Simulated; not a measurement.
# A scaling study of G0W0 on WO3 (Pmma), part 2 of 2

Aim: time one G0W0 calculation on WO3 (Pmma) in larger cells, without symmetry and on fewer threads.

G0W0 on LDA, plane waves, PAW. Known limits of the many-body steps: not at the basis limit; no spin-orbit coupling; coarse k mesh.

So far. Step 7 (8 threads, 2×4×4 mesh): Against the run with 2×4×4 mesh, 121 empty bands, screening to 60 eV, the gap moves by +0.000 eV. Step 8 (16 atoms (1×2×1 cells), 2×2×4 mesh): The gap on the mesh goes from 0.43 eV to 1.24 eV, a correction of +0.81 eV. Between the two edge states, bare exchange in place of the xc potential would open the gap by 9.79 eV, and correlation takes back 8.97 eV.

### 9. 32 atoms (1×2×2 cells), 2×2×2 mesh

Contents of input.yaml:

```yaml
crystal:
  lattice:
    - [7.720252, 0.0, 0.0]
    - [0.0, 7.71938, 0.0]
    - [0.0, 0.0, 7.733544]
  atoms:
    - { symbol: W, position: [0.75, 0.0, 0.0213110364] }
    - { symbol: W, position: [0.25, 0.0, 0.4786889636] }
    - { symbol: O, position: [0.25, 0.25, -0.0024290069] }
    - { symbol: O, position: [0.75, 0.25, 0.5024290069] }
    - { symbol: O, position: [0.75, 0.0, 0.2509295426] }
    - { symbol: O, position: [0.25, 0.0, 0.2490704574] }
    - { symbol: O, position: [0.5, 0.0, 0.0] }
    - { symbol: O, position: [0.0, 0.0, 0.0] }
    - { symbol: W, position: [0.75, 0.0, 0.5213110364] }
    - { symbol: W, position: [0.25, 0.0, 0.9786889636] }
    - { symbol: O, position: [0.25, 0.25, 0.4975709931] }
    - { symbol: O, position: [0.75, 0.25, 1.0024290069] }
    - { symbol: O, position: [0.75, 0.0, 0.7509295426] }
    - { symbol: O, position: [0.25, 0.0, 0.7490704574] }
    - { symbol: O, position: [0.5, 0.0, 0.5] }
    - { symbol: O, position: [0.0, 0.0, 0.5] }
    - { symbol: W, position: [0.75, 0.5, 0.0213110364] }
    - { symbol: W, position: [0.25, 0.5, 0.4786889636] }
    - { symbol: O, position: [0.25, 0.75, -0.0024290069] }
    - { symbol: O, position: [0.75, 0.75, 0.5024290069] }
    - { symbol: O, position: [0.75, 0.5, 0.2509295426] }
    - { symbol: O, position: [0.25, 0.5, 0.2490704574] }
    - { symbol: O, position: [0.5, 0.5, 0.0] }
    - { symbol: O, position: [0.0, 0.5, 0.0] }
    - { symbol: W, position: [0.75, 0.5, 0.5213110364] }
    - { symbol: W, position: [0.25, 0.5, 0.9786889636] }
    - { symbol: O, position: [0.25, 0.75, 0.4975709931] }
    - { symbol: O, position: [0.75, 0.75, 1.0024290069] }
    - { symbol: O, position: [0.75, 0.5, 0.7509295426] }
    - { symbol: O, position: [0.25, 0.5, 0.7490704574] }
    - { symbol: O, position: [0.5, 0.5, 0.5] }
    - { symbol: O, position: [0.0, 0.5, 0.5] }
kpoints:
  mp_grid: { grid: [2, 2, 2] }
hamiltonian:
  xc: lda
scf:
  occupations: { method: fixed }
gw:
  n_empty_bands: 484
  ecut_chi: 60.0
  qp_bands: [v1, c1]
  qp_kpoints: band_edges
  screening: { model: contour_deformation }
```

Started as:

```bash
> dft run input.yaml --threads 16 --pin off --max-ram 36864MiB --backend cpu --events-out ev --progress --plain --runs-dir out
```

Numbers of over 12 decimals in the logs are rounded to 6 here.

Log:

```text
[...]
Crystal: 32 atoms, lattice volume = 460.885 Å³
Basis set: ecut = 420 eV, 9045 PW (Γ)
Bands: 160, of which v1, the nominal top of the filled ones, is band 128 counted from 1 (127 counted from 0)
Symmetry: 32 space group operations
[...]
k-points: 8
[...]
3   129      7.5887   -16.8999    -3.7677   -21.8092  0.7202     8.7936     8.7303  root
[...]
6   128      4.6511   -25.7294     5.0370   -20.9057  0.6797     4.8629     4.8645  root
     6   129      7.6725   -16.7174    -3.8543   -21.7544  0.7287     8.9279     8.8551  root
     7   128      4.5560   -25.5081     4.9943   -20.7453  0.6750     4.7855     4.7875  root
     7   129      8.2984   -16.0330    -4.4502   -21.6479  0.7168     9.5391     9.4632  root
[key lines of the parts left out:]
SCF converged after 9 iterations
Free energy (F): -94372.034388 eV
Fermi energy:    5.271897 eV
```

The job ended after 3.4 min (16 threads of Arm Neoverse V1, shared host; peak memory 8.6 GiB; 47 min of CPU time).

This step gave:

```
bands summed                                 : 612
RPA ε∞ on this mesh (eigenvalues)            : 6.202, 12.88, 14.83
plane waves in the screening matrix          : 461
G0W0 gap on the mesh                         : 1.244 eV
k of the valence top                         : 0, 0, 0
k of the conduction bottom                   : 0, 0, 0
starting gap on the mesh                     : 0.4296 eV
least direct G0W0 gap on the computed points : 1.244 eV
```

The gap on the mesh goes from 0.43 eV to 1.24 eV, a correction of +0.81 eV. Between the two edge states, bare exchange in place of the xc potential would open the gap by 9.79 eV, and correlation takes back 8.97 eV.

### 10. 64 atoms (2×2×2 cells), 1×2×2 mesh

Contents of input.yaml:

```yaml
crystal:
  lattice:
    - [15.440504, 0.0, 0.0]
    - [0.0, 7.71938, 0.0]
    - [0.0, 0.0, 7.733544]
  atoms:
    - { symbol: W, position: [0.375, 0.0, 0.0213110364] }
    - { symbol: W, position: [0.125, 0.0, 0.4786889636] }
    - { symbol: O, position: [0.125, 0.25, -0.0024290069] }
    - { symbol: O, position: [0.375, 0.25, 0.5024290069] }
    - { symbol: O, position: [0.375, 0.0, 0.2509295426] }
    - { symbol: O, position: [0.125, 0.0, 0.2490704574] }
    - { symbol: O, position: [0.25, 0.0, 0.0] }
    - { symbol: O, position: [0.0, 0.0, 0.0] }
    - { symbol: W, position: [0.375, 0.0, 0.5213110364] }
    - { symbol: W, position: [0.125, 0.0, 0.9786889636] }
    - { symbol: O, position: [0.125, 0.25, 0.4975709931] }
    - { symbol: O, position: [0.375, 0.25, 1.0024290069] }
    - { symbol: O, position: [0.375, 0.0, 0.7509295426] }
    - { symbol: O, position: [0.125, 0.0, 0.7490704574] }
    - { symbol: O, position: [0.25, 0.0, 0.5] }
    - { symbol: O, position: [0.0, 0.0, 0.5] }
    - { symbol: W, position: [0.375, 0.5, 0.0213110364] }
    - { symbol: W, position: [0.125, 0.5, 0.4786889636] }
    - { symbol: O, position: [0.125, 0.75, -0.0024290069] }
    - { symbol: O, position: [0.375, 0.75, 0.5024290069] }
    - { symbol: O, position: [0.375, 0.5, 0.2509295426] }
    - { symbol: O, position: [0.125, 0.5, 0.2490704574] }
    - { symbol: O, position: [0.25, 0.5, 0.0] }
    - { symbol: O, position: [0.0, 0.5, 0.0] }
    - { symbol: W, position: [0.375, 0.5, 0.5213110364] }
    - { symbol: W, position: [0.125, 0.5, 0.9786889636] }
    - { symbol: O, position: [0.125, 0.75, 0.4975709931] }
    - { symbol: O, position: [0.375, 0.75, 1.0024290069] }
    - { symbol: O, position: [0.375, 0.5, 0.7509295426] }
    - { symbol: O, position: [0.125, 0.5, 0.7490704574] }
    - { symbol: O, position: [0.25, 0.5, 0.5] }
    - { symbol: O, position: [0.0, 0.5, 0.5] }
    - { symbol: W, position: [0.875, 0.0, 0.0213110364] }
    - { symbol: W, position: [0.625, 0.0, 0.4786889636] }
    - { symbol: O, position: [0.625, 0.25, -0.0024290069] }
    - { symbol: O, position: [0.875, 0.25, 0.5024290069] }
    - { symbol: O, position: [0.875, 0.0, 0.2509295426] }
    - { symbol: O, position: [0.625, 0.0, 0.2490704574] }
    - { symbol: O, position: [0.75, 0.0, 0.0] }
    - { symbol: O, position: [0.5, 0.0, 0.0] }
    - { symbol: W, position: [0.875, 0.0, 0.5213110364] }
    - { symbol: W, position: [0.625, 0.0, 0.9786889636] }
    - { symbol: O, position: [0.625, 0.25, 0.4975709931] }
    - { symbol: O, position: [0.875, 0.25, 1.0024290069] }
    - { symbol: O, position: [0.875, 0.0, 0.7509295426] }
    - { symbol: O, position: [0.625, 0.0, 0.7490704574] }
    - { symbol: O, position: [0.75, 0.0, 0.5] }
    - { symbol: O, position: [0.5, 0.0, 0.5] }
    - { symbol: W, position: [0.875, 0.5, 0.0213110364] }
    - { symbol: W, position: [0.625, 0.5, 0.4786889636] }
    - { symbol: O, position: [0.625, 0.75, -0.0024290069] }
    - { symbol: O, position: [0.875, 0.75, 0.5024290069] }
    - { symbol: O, position: [0.875, 0.5, 0.2509295426] }
    - { symbol: O, position: [0.625, 0.5, 0.2490704574] }
    - { symbol: O, position: [0.75, 0.5, 0.0] }
    - { symbol: O, position: [0.5, 0.5, 0.0] }
    - { symbol: W, position: [0.875, 0.5, 0.5213110364] }
    - { symbol: W, position: [0.625, 0.5, 0.9786889636] }
    - { symbol: O, position: [0.625, 0.75, 0.4975709931] }
    - { symbol: O, position: [0.875, 0.75, 1.0024290069] }
    - { symbol: O, position: [0.875, 0.5, 0.7509295426] }
    - { symbol: O, position: [0.625, 0.5, 0.7490704574] }
    - { symbol: O, position: [0.75, 0.5, 0.5] }
    - { symbol: O, position: [0.5, 0.5, 0.5] }
kpoints:
  mp_grid: { grid: [1, 2, 2] }
hamiltonian:
  xc: lda
scf:
  occupations: { method: fixed }
gw:
  n_empty_bands: 968
  ecut_chi: 60.0
  qp_bands: [v1, c1]
  qp_kpoints: band_edges
  screening: { model: contour_deformation }
```

Log:

```text
[...]
Crystal: 64 atoms, lattice volume = 921.770 Å³
Basis set: ecut = 420 eV, 18071 PW (Γ)
Bands: 320, of which v1, the nominal top of the filled ones, is band 256 counted from 1 (255 counted from 0)
Symmetry: 64 space group operations
[...]
k-points: 4
[...]
1   256      5.2656   -26.1362     4.9855   -21.4418  0.6832     5.5541     5.5568  root
     1   257      5.7256   -15.3733    -3.9986   -20.4821  0.7551     6.8903     6.8357  root
     2   256      5.0375   -26.1735     4.9821   -21.4383  0.6859     5.2823     5.2843  root
     2   257      6.2322   -15.5849    -3.7866   -20.5204  0.7483     7.4424     7.3812  root
     3   256      4.7195   -25.5785     4.9802   -20.8390  0.6773     4.9582     4.9602  root
     3   257      7.5888   -16.8998    -3.7674   -21.8092  0.7202     8.7942     8.7307  root
[key lines of the parts left out:]
SCF converged after 10 iterations
Free energy (F): -188744.068776 eV
Fermi energy:    5.271907 eV
```

The job ended after 9 min (16 threads; peak memory 21 GiB).

Numbers from this step:

```yaml
bands_summed: 1224
rpa_eps_infinity_on_this_mesh_eigenvalues: 6.202, 12.88, 14.83
plane_waves_in_the_screening_matrix: 943
g0w0_gap_on_the_mesh: 1.245 eV
k_of_the_valence_top: 0, 0, 0
k_of_the_conduction_bottom: 0, 0, 0
starting_gap_on_the_mesh: 0.4296 eV
least_direct_g0w0_gap_on_the_computed_points: 1.245 eV
```

The gap on the mesh goes from 0.43 eV to 1.24 eV, a correction of +0.82 eV. Between the two edge states, bare exchange in place of the xc potential would open the gap by 9.79 eV, and correlation takes back 8.97 eV.

### 11. The runs together

A supercell on the folded mesh samples the same points as the primitive cell, so the gap should stay. Times are wall times on shared hardware, named with each run.

```csv
run,mesh,irreducible k,bands,screening plane waves,threads,gap (eV),time,CPU time,host memory (GiB)
8 atoms (1×1×1 cells),2×4×4,18,153,117,16,1.245,13 s,2.6 min,1.3
no symmetry,2×4×4,20,153,117,16,1.245,23 s,4.8 min,2.1
1 thread,2×4×4,18,153,117,1,1.245,2 min,2 min,0.46
2 threads,2×4×4,18,153,117,2,1.245,62 s,2 min,0.48
4 threads,2×4×4,18,153,117,4,1.245,32 s,2 min,0.60
8 threads,2×4×4,18,153,117,8,1.245,20 s,2.3 min,0.85
16 atoms (1×2×1 cells),2×2×4,12,306,233,16,1.244,44 s,11 min,3.4
32 atoms (1×2×2 cells),2×2×2,8,612,461,16,1.244,3.4 min,47 min,8.6
64 atoms (2×2×2 cells),1×2×2,4,1224,943,16,1.245,9 min,2.2 h,21
```

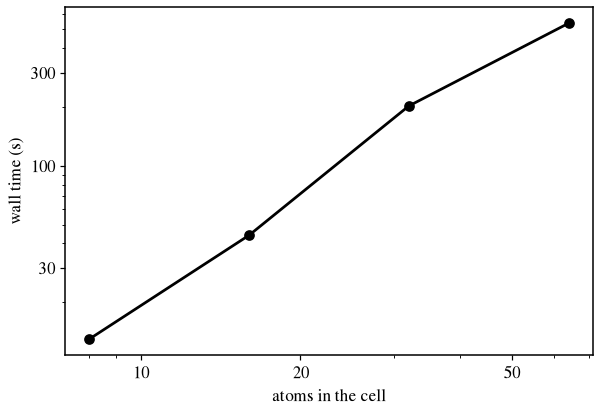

Wall time against the size of the cell.

### 12. What came out

```json
{"8 atoms (1×1×1 cells)": "13 s, gap 1.24 eV", "no symmetry": "23 s, gap 1.24 eV", "1 thread": "2 min, gap 1.24 eV", "2 threads": "62 s, gap 1.24 eV", "4 threads": "32 s, gap 1.24 eV", "8 threads": "20 s, gap 1.24 eV", "16 atoms (1×2×1 cells)": "44 s, gap 1.24 eV", "32 atoms (1×2×2 cells)": "3.4 min, gap 1.24 eV", "64 atoms (2×2×2 cells)": "9 min, gap 1.24 eV"}
```

In words: From 8 to 64 atoms the gap stays within 0.000 eV, while the time grows 42-fold. Over the last step it grows as about the power 1.4 of the size; fewer k points offset part of the fourth-power cost of the screening. Without symmetry the mesh holds 20 points in place of 18, the time changes by less than twofold and the gap changes by +0.000 eV. Going from 1 to 16 threads speeds the run 9.1-fold, an efficiency of about 57 %. The host was shared, so single times are good to a factor of about two.

[Paths, hosts, dates, memory and timing lines, banners, echoed tables and standing remarks are left out of the program output.]

[Logs are printed without paths, hosts, clocks, repeated set-up lines and the standing remarks that a program may print on its own settings, such as how far it seeks lower states.]

[Runs of the session that timed out or met a known fault of the program may be left out.]

[Cells called generated may have been cut or substituted from an entry of the Crystallography Open Database or the Materials Project.]

[Hosts, paths, dates, database ids (printed as entryN), source tags and the programs' standing remarks are cut or masked in the printed files.]
